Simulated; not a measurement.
# BeBH₃ (singlet): correlated methods under varied settings at distance Be2–H5 = 1.892 Å

What do other methods and options give for BeBH₃ (singlet) at this geometry, and how long do they take?

Method: the settings change from run to run; program: unnamed code, Gaussian basis.

38 further runs of the same task are left out: 22 for a known fault of the program, 13 that didn't finish, 3 set aside as unsound or not needed. Runs told in other sessions of the task aren't counted.

## (1) The geometry

The geometry derives from a PBE0/def2-TZVP stationary point (not a proven minimum). One bond is set to the value named and the two fragments are kept rigid.

5 atoms, charge 0, spin multiplicity 1.

Atoms are counted from 1 here; the program's logs count them from 0.

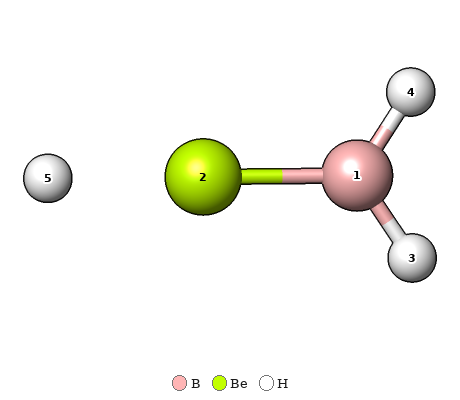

The structure; boron pink, beryllium green, hydrogen white; atoms are numbered from 1 in the order of the file.

As a file:

```mol
BBeH3
  3D, bonds by distance, orders not assigned

  5  3  0  0  0  0  0  0  0  0999 V2000
    0.0000    0.0000    0.8466 B   0  0
    0.0000    0.0000   -1.0266 Be  0  0
    0.0000    1.0032    1.5084 H   0  0
    0.0000   -1.0032    1.5084 H   0  0
    0.0000    0.0000   -2.9186 H   0  0
  1  2  8  0
  1  3  8  0
  1  4  8  0
M  END
```

## (2) MP2 on RHF/6-31G

Contents of in.yaml:

```yaml
crystal:
  periodic: [false, false, false]
  atoms:
    - {symbol: B, position_ang: [0.000000, 0.000000, 0.846593]}
    - {symbol: Be, position_ang: [0.000000, 0.000000, -1.026568]}
    - {symbol: H, position_ang: [0.000000, 1.003181, 1.508449]}
    - {symbol: H, position_ang: [0.000000, -1.003180, 1.508449]}
    - {symbol: H, position_ang: [0.000000, 0.000000, -2.918568]}
basis:
  gaussian: {orbitals: 6-31G}
magnetization: {spin_polarized: false}
correlation: {method: mp2, electrons: valence}
```

On the command line:

```
$ dft run in.yaml --threads 1 --pin off --events-out ev --progress --plain --max-ram 2393MiB
```

Standard output:

```text
Functional definition: HF
  name "HF"
  cite "Fock, Z. Phys. 61, 126 (1930) doi:10.1007/BF01340294"
  parent pbe
  exchange = exact_x
  correlation = 0
347 factors; integrals over basis functions are off by at most 2.5e-4 eV
mean field evaluation 1: about -1112.9872 eV, gradient 1.2e1 eV
mean field evaluation 2: about -1112.9809 eV, gradient 1.2e1 eV
mean field evaluation 4: about -1113.9895 eV, gradient 7.5e-1 eV
mean field evaluation 8: about -1113.9938 eV, gradient 2.3e-4 eV
mean field -1113.99375266 eV, -40.9385153180 hartree, gradient 1.7e-6 eV, S^2 0.000000; 0 other end points of the search recorded, 0 dependent functions left out
1 core orbitals not correlated: weight in the atoms' cores, before any rotation towards them, 1.000 or more for the frozen orbitals, at most 0.000 for the correlated occupied ones
reference -1113.99375266 eV, -40.9385153180 hartree; 5, 5 occupied and 18, 18 virtual orbitals, 347 factors
second order -2.09556244 eV of doubles, -0.00000000 eV of singles
Total energy: -1116.08931509 eV, -41.0155258171 hartree
```

It took 0.12 s on 1 thread of AMD EPYC 9B14, shared host.

## (3) MP2 on RHF/STO-3G

in.yaml, as its differences from that of step 2:

```diff
@@ -9,4 +9,4 @@
 basis:
-  gaussian: {orbitals: 6-31G}
+  gaussian: {orbitals: STO-3G}
 magnetization: {spin_polarized: false}
-correlation: {method: mp2, electrons: valence}
+correlation: {method: mp2, electrons: outside_noble_gas}
```

The command is unchanged.

Standard output:

```text
Functional definition: HF
  name "HF"
  cite "Fock, Z. Phys. 61, 126 (1930) doi:10.1007/BF01340294"
  parent pbe
  exchange = exact_x
  correlation = 0
161 factors; integrals over basis functions are off by at most 6.7e-4 eV
mean field evaluation 1: about -1097.1856 eV, gradient 1.8e1 eV
mean field evaluation 2: about -1097.2748 eV, gradient 1.8e1 eV
mean field evaluation 4: about -1099.3774 eV, gradient 1.2e0 eV
mean field evaluation 8: about -1099.3838 eV, gradient 7.3e-2 eV
mean field -1099.38388011 eV, -40.4016124051 hartree, gradient 4.6e-6 eV, S^2 0.000000; 0 other end points of the search recorded, 0 dependent functions left out
2 core orbitals not correlated: weight in the atoms' cores, before any rotation towards them, 1.000 or more for the frozen orbitals, at most 0.000 for the correlated occupied ones
reference -1099.38388011 eV, -40.4016124051 hartree; 4, 4 occupied and 7, 7 virtual orbitals, 161 factors
second order -1.70183031 eV of doubles, -0.00000000 eV of singles
Total energy: -1101.08571042 eV, -40.4641535153 hartree
```

Wall time 0.06 s (1 thread of AMD EPYC 9B14, shared host).

## (4) BCCD(T) on RHF/6-31G

in.yaml, as its differences from that of step 3:

```diff
@@ -9,4 +9,6 @@
 basis:
-  gaussian: {orbitals: STO-3G}
+  gaussian: {orbitals: 6-31G}
 magnetization: {spin_polarized: false}
-correlation: {method: mp2, electrons: outside_noble_gas}
+correlation: {method: bccd_t, electrons: outside_noble_gas}
+scf: {lower_state_search: off}
+output: {forces: true}
```

Launched as before.

Standard output:

```text
Functional definition: HF
  name "HF"
  cite "Fock, Z. Phys. 61, 126 (1930) doi:10.1007/BF01340294"
  parent pbe
  exchange = exact_x
  correlation = 0
these checks for a lower state are left out or cut short: starts, cluster_reference, orbital_swaps, neighbouring_geometries, increment
347 factors; integrals over basis functions are off by at most 2.5e-4 eV
mean field evaluation 1: about -1112.9872 eV, gradient 1.2e1 eV
mean field evaluation 2: about -1112.9809 eV, gradient 1.2e1 eV
mean field evaluation 4: about -1113.9895 eV, gradient 7.5e-1 eV
mean field evaluation 8: about -1113.9938 eV, gradient 2.3e-4 eV
mean field -1113.99375266 eV, -40.9385153180 hartree, gradient 1.7e-6 eV, S^2 0.000000; 0 other end points of the search recorded, 0 dependent functions left out
2 core orbitals not correlated: weight in the atoms' cores, before any rotation towards them, 1.000 or more for the frozen orbitals, at most 0.000 for the correlated occupied ones
reference -1113.99375266 eV, -40.9385153180 hartree; 4, 4 occupied and 18, 18 virtual orbitals, 347 factors
second order -2.07261961 eV of doubles, -0.00000000 eV of singles
cycle   1  -2.56846454 eV  change   -5.0e-1 eV  update   6.4e-2
cycle   2  -2.82136679 eV  change   -2.5e-1 eV  update   2.9e-2
cycle   3  -2.82886068 eV  change   -7.5e-3 eV  update   6.8e-3
cycle   4  -2.82887428 eV  change   -1.4e-5 eV  update   2.0e-3
cycle   5  -2.82903976 eV  change   -1.7e-4 eV  update   8.7e-4
cycle   6  -2.82888824 eV  change    1.5e-4 eV  update   2.7e-4
cycle   7  -2.82889877 eV  change   -1.1e-5 eV  update   9.7e-5
cycle   8  -2.82894376 eV  change   -4.5e-5 eV  update   3.0e-5
cycle   9  -2.82894071 eV  change    3.0e-6 eV  update   8.7e-6
cycle  10  -2.82893829 eV  change    2.4e-6 eV  update   2.6e-6
perturbative correction -0.05087976 eV, -0.0018697966 hartree
the calculation of the forces begins
Total energy: -1116.87357071 eV, -41.0443466794 hartree
Atom 0 at     0.000000     0.000000     0.846593 Å, force    -0.000000     0.000000     0.219603 eV/Å
Atom 1 at     0.000000     0.000000    -1.026568 Å, force     0.000000     0.000000    -2.982933 eV/Å
Atom 2 at     0.000000     1.003181     1.508449 Å, force     0.000000     0.252890     0.069584 eV/Å
Atom 3 at     0.000000    -1.003180     1.508449 Å, force     0.000000    -0.252890     0.069584 eV/Å
Atom 4 at     0.000000     0.000000    -2.918568 Å, force    -0.000000     0.000000     2.624161 eV/Å
Dipole moment:    -0.000000     0.000000     0.258441 e Å
Checks for a lower state left out: starts, cluster_reference, orbital_swaps, neighbouring_geometries, increment
```

Run time: 0.33 s. Hardware: 1 thread of AMD EPYC 9B14, shared host.

From the report: correlation -2.8798 eV; largest double amplitude 0.11.

## (5) HF/def2-mTZVP

in.yaml, as its differences from that of step 4:

```diff
@@ -9,6 +9,5 @@
 basis:
-  gaussian: {orbitals: 6-31G}
-magnetization: {spin_polarized: false}
-correlation: {method: bccd_t, electrons: outside_noble_gas}
-scf: {lower_state_search: off}
-output: {forces: true}
+  gaussian: {orbitals: def2-mTZVP, point_charges: [{charge: -1.00, position_ang: [3.027, 0.723, 0.597]}]}
+magnetization: {spin_polarized: true, initial_magnetization: 0}
+hamiltonian: {xc: hf}
+output: {forces: true, orbitals: {seedname: orbitals}}
```

Launched as before.

Standard output:

```text
Functional definition: HF
  name "HF"
  cite "Fock, Z. Phys. 61, 126 (1930) doi:10.1007/BF01340294"
  parent pbe
  exchange = exact_x
  correlation = 0
430 factors; integrals over basis functions are off by at most 9.3e-4 eV
mean field evaluation 1: about -1114.1149 eV, gradient 8.8e0 eV
mean field evaluation 2: about -1114.1138 eV, gradient 8.8e0 eV
mean field evaluation 4: about -1115.1697 eV, gradient 4.7e-1 eV
mean field evaluation 8: about -1115.1730 eV, gradient 2.9e-4 eV
mean field -1115.17295244 eV, -40.9818501109 hartree, gradient 2.2e-5 eV, S^2 0.000000; 0 other end points of the search recorded, 0 dependent functions left out
the calculation of the forces begins
reference -1115.17295244 eV, -40.9818501109 hartree; 6, 6 occupied and 33, 33 virtual orbitals, 430 factors
Total energy: -1115.17295244 eV, -40.9818501109 hartree
Atom 0 at     0.000000     0.000000     0.846593 Å, force     0.389301     0.155013     0.733355 eV/Å
Atom 1 at     0.000000     0.000000    -1.026568 Å, force     0.541205     0.177069    -2.988551 eV/Å
Atom 2 at     0.000000     1.003181     1.508449 Å, force    -0.196722    -0.212587    -0.295286 eV/Å
Atom 3 at     0.000000    -1.003180     1.508449 Å, force    -0.048337     0.094394    -0.182632 eV/Å
Atom 4 at     0.000000     0.000000    -2.918568 Å, force    -0.164562    -0.040299     2.873963 eV/Å
Dipole moment:     0.230597     0.073347     0.448313 e Å
```

It took 0.24 s on 1 thread of AMD EPYC 9B14, shared host.

From the report: ⟨S²⟩ of the determinant 0.000 (pure singlet: 0.00).

## (6) CCSD(T)/6-31G

Contents of in.yaml:

```yaml
crystal:
  periodic: [false, false, false]
  atoms:
    - {symbol: B, position_ang: [0.000000, 0.000000, 0.846593]}
    - {symbol: Be, position_ang: [0.000000, 0.000000, -1.026568]}
    - {symbol: H, position_ang: [0.000000, 1.003181, 1.508449]}
    - {symbol: H, position_ang: [0.000000, -1.003180, 1.508449]}
    - {symbol: H, position_ang: [0.000000, 0.000000, -2.918568]}
basis:
  gaussian: {orbitals: 6-31G}
magnetization: {spin_polarized: false}
hamiltonian: {xc: {name: PBE0}}
correlation: {method: ccsd_t, electrons: outside_noble_gas}
accuracy: high
scf: {lower_state_search: off}
output: {forces: true}
```

Same command.

Standard output:

```text
Functional definition: PBE0
  name "PBE0"
  cite "Adamo & Barone, J. Chem. Phys. 110, 6158 (1999) doi:10.1063/1.478522"
  cite "Perdew, Burke & Ernzerhof, Phys. Rev. Lett. 77, 3865 (1996) doi:10.1103/PhysRevLett.77.3865"
  parent pbe
  parameter a = 0.25
  parameter kappa = 0.804
  parameter beta = 0.06672455060314922
  exchange = (1 - a)*pbe_x(kappa = kappa, mu = beta*pi^2/3) + a*exact_x
  correlation = pbe_c(beta = beta)
these checks for a lower state are left out or cut short: starts, cluster_reference, orbital_swaps, neighbouring_geometries, increment
591 factors; integrals over basis functions are off by at most 3.8e-9 eV
mean field evaluation 1: about -1120.2656 eV, gradient 1.2e1 eV
mean field evaluation 2: about -1120.2497 eV, gradient 1.2e1 eV
mean field evaluation 4: about -1120.8416 eV, gradient 4.5e-1 eV
mean field evaluation 8: about -1120.8421 eV, gradient 2.4e-3 eV
mean field evaluation 16: about -1120.8421 eV, gradient 5.1e-8 eV
mean field -1120.84207721 eV, -41.1901866035 hartree, gradient 5.1e-8 eV, S^2 0.000000; 0 other end points of the search recorded, 0 dependent functions left out
2 core orbitals not correlated: weight in the atoms' cores, before any rotation towards them, 1.000 or more for the frozen orbitals, at most 0.000 for the correlated occupied ones
reference -1113.88036537 eV, -40.9343484121 hartree; 4, 4 occupied and 18, 18 virtual orbitals, 591 factors
second order -2.14284340 eV of doubles, -0.06799381 eV of singles
cycle   1  -2.67610271 eV  change   -4.7e-1 eV  update   5.9e-2
cycle   2  -2.90237286 eV  change   -2.3e-1 eV  update   2.6e-2
cycle   3  -2.91519010 eV  change   -1.3e-2 eV  update   6.8e-3
cycle   4  -2.91573578 eV  change   -5.5e-4 eV  update   2.2e-3
cycle   5  -2.91579824 eV  change   -6.2e-5 eV  update   8.3e-4
cycle   6  -2.91570952 eV  change    8.9e-5 eV  update   2.7e-4
cycle   7  -2.91572030 eV  change   -1.1e-5 eV  update   1.0e-4
cycle   8  -2.91574938 eV  change   -2.9e-5 eV  update   3.1e-5
cycle   9  -2.91574624 eV  change    3.1e-6 eV  update   9.3e-6
cycle  10  -2.91574453 eV  change    1.7e-6 eV  update   2.7e-6
cycle  11  -2.91574427 eV  change    2.6e-7 eV  update   9.9e-7
cycle  12  -2.91574426 eV  change    8.4e-9 eV  update   3.3e-7
cycle  13  -2.91574435 eV  change   -9.2e-8 eV  update   1.5e-7
cycle  14  -2.91574437 eV  change   -1.4e-8 eV  update   6.1e-8
cycle  15  -2.91574438 eV  change   -1.4e-8 eV  update   3.0e-8
cycle  16  -2.91574437 eV  change    1.3e-8 eV  update   2.0e-8
cycle  17  -2.91574439 eV  change   -1.8e-8 eV  update   7.4e-8
cycle  18  -2.91574439 eV  change   -4.1e-9 eV  update   2.7e-8
cycle  19  -2.91574439 eV  change    4.9e-9 eV  update   7.1e-9
cycle  20  -2.91574438 eV  change    3.6e-9 eV  update   2.4e-9
cycle  21  -2.91574438 eV  change    2.0e-9 eV  update  9.6e-10
cycle  22  -2.91574438 eV  change   6.4e-10 eV  update  3.1e-10
perturbative correction -0.05213195 eV, -0.0019158139 hartree
the calculation of the forces begins
Total energy: -1116.84824170 eV, -41.0434158556 hartree
Atom 0 at     0.000000     0.000000     0.846593 Å, force    -0.000000    -0.000000     0.220608 eV/Å
Atom 1 at     0.000000     0.000000    -1.026568 Å, force     0.000000     0.000000    -2.983485 eV/Å
Atom 2 at     0.000000     1.003181     1.508449 Å, force     0.000000     0.253836     0.070147 eV/Å
Atom 3 at     0.000000    -1.003180     1.508449 Å, force     0.000000    -0.253836     0.070147 eV/Å
Atom 4 at     0.000000     0.000000    -2.918568 Å, force     0.000000    -0.000000     2.622583 eV/Å
Dipole moment:    -0.000000     0.000000     0.258607 e Å
Checks for a lower state left out: starts, cluster_reference, orbital_swaps, neighbouring_geometries, increment
```

It took 1.7 s on 1 thread of AMD EPYC 9B14, shared host.

From the report: correlation -2.9679 eV; T1 0.009; largest double amplitude 0.11. The orbitals are Kohn-Sham ones, so correlation energy and T1 don't compare with those on Hartree-Fock orbitals.

(Continued in part 2 of 2.)
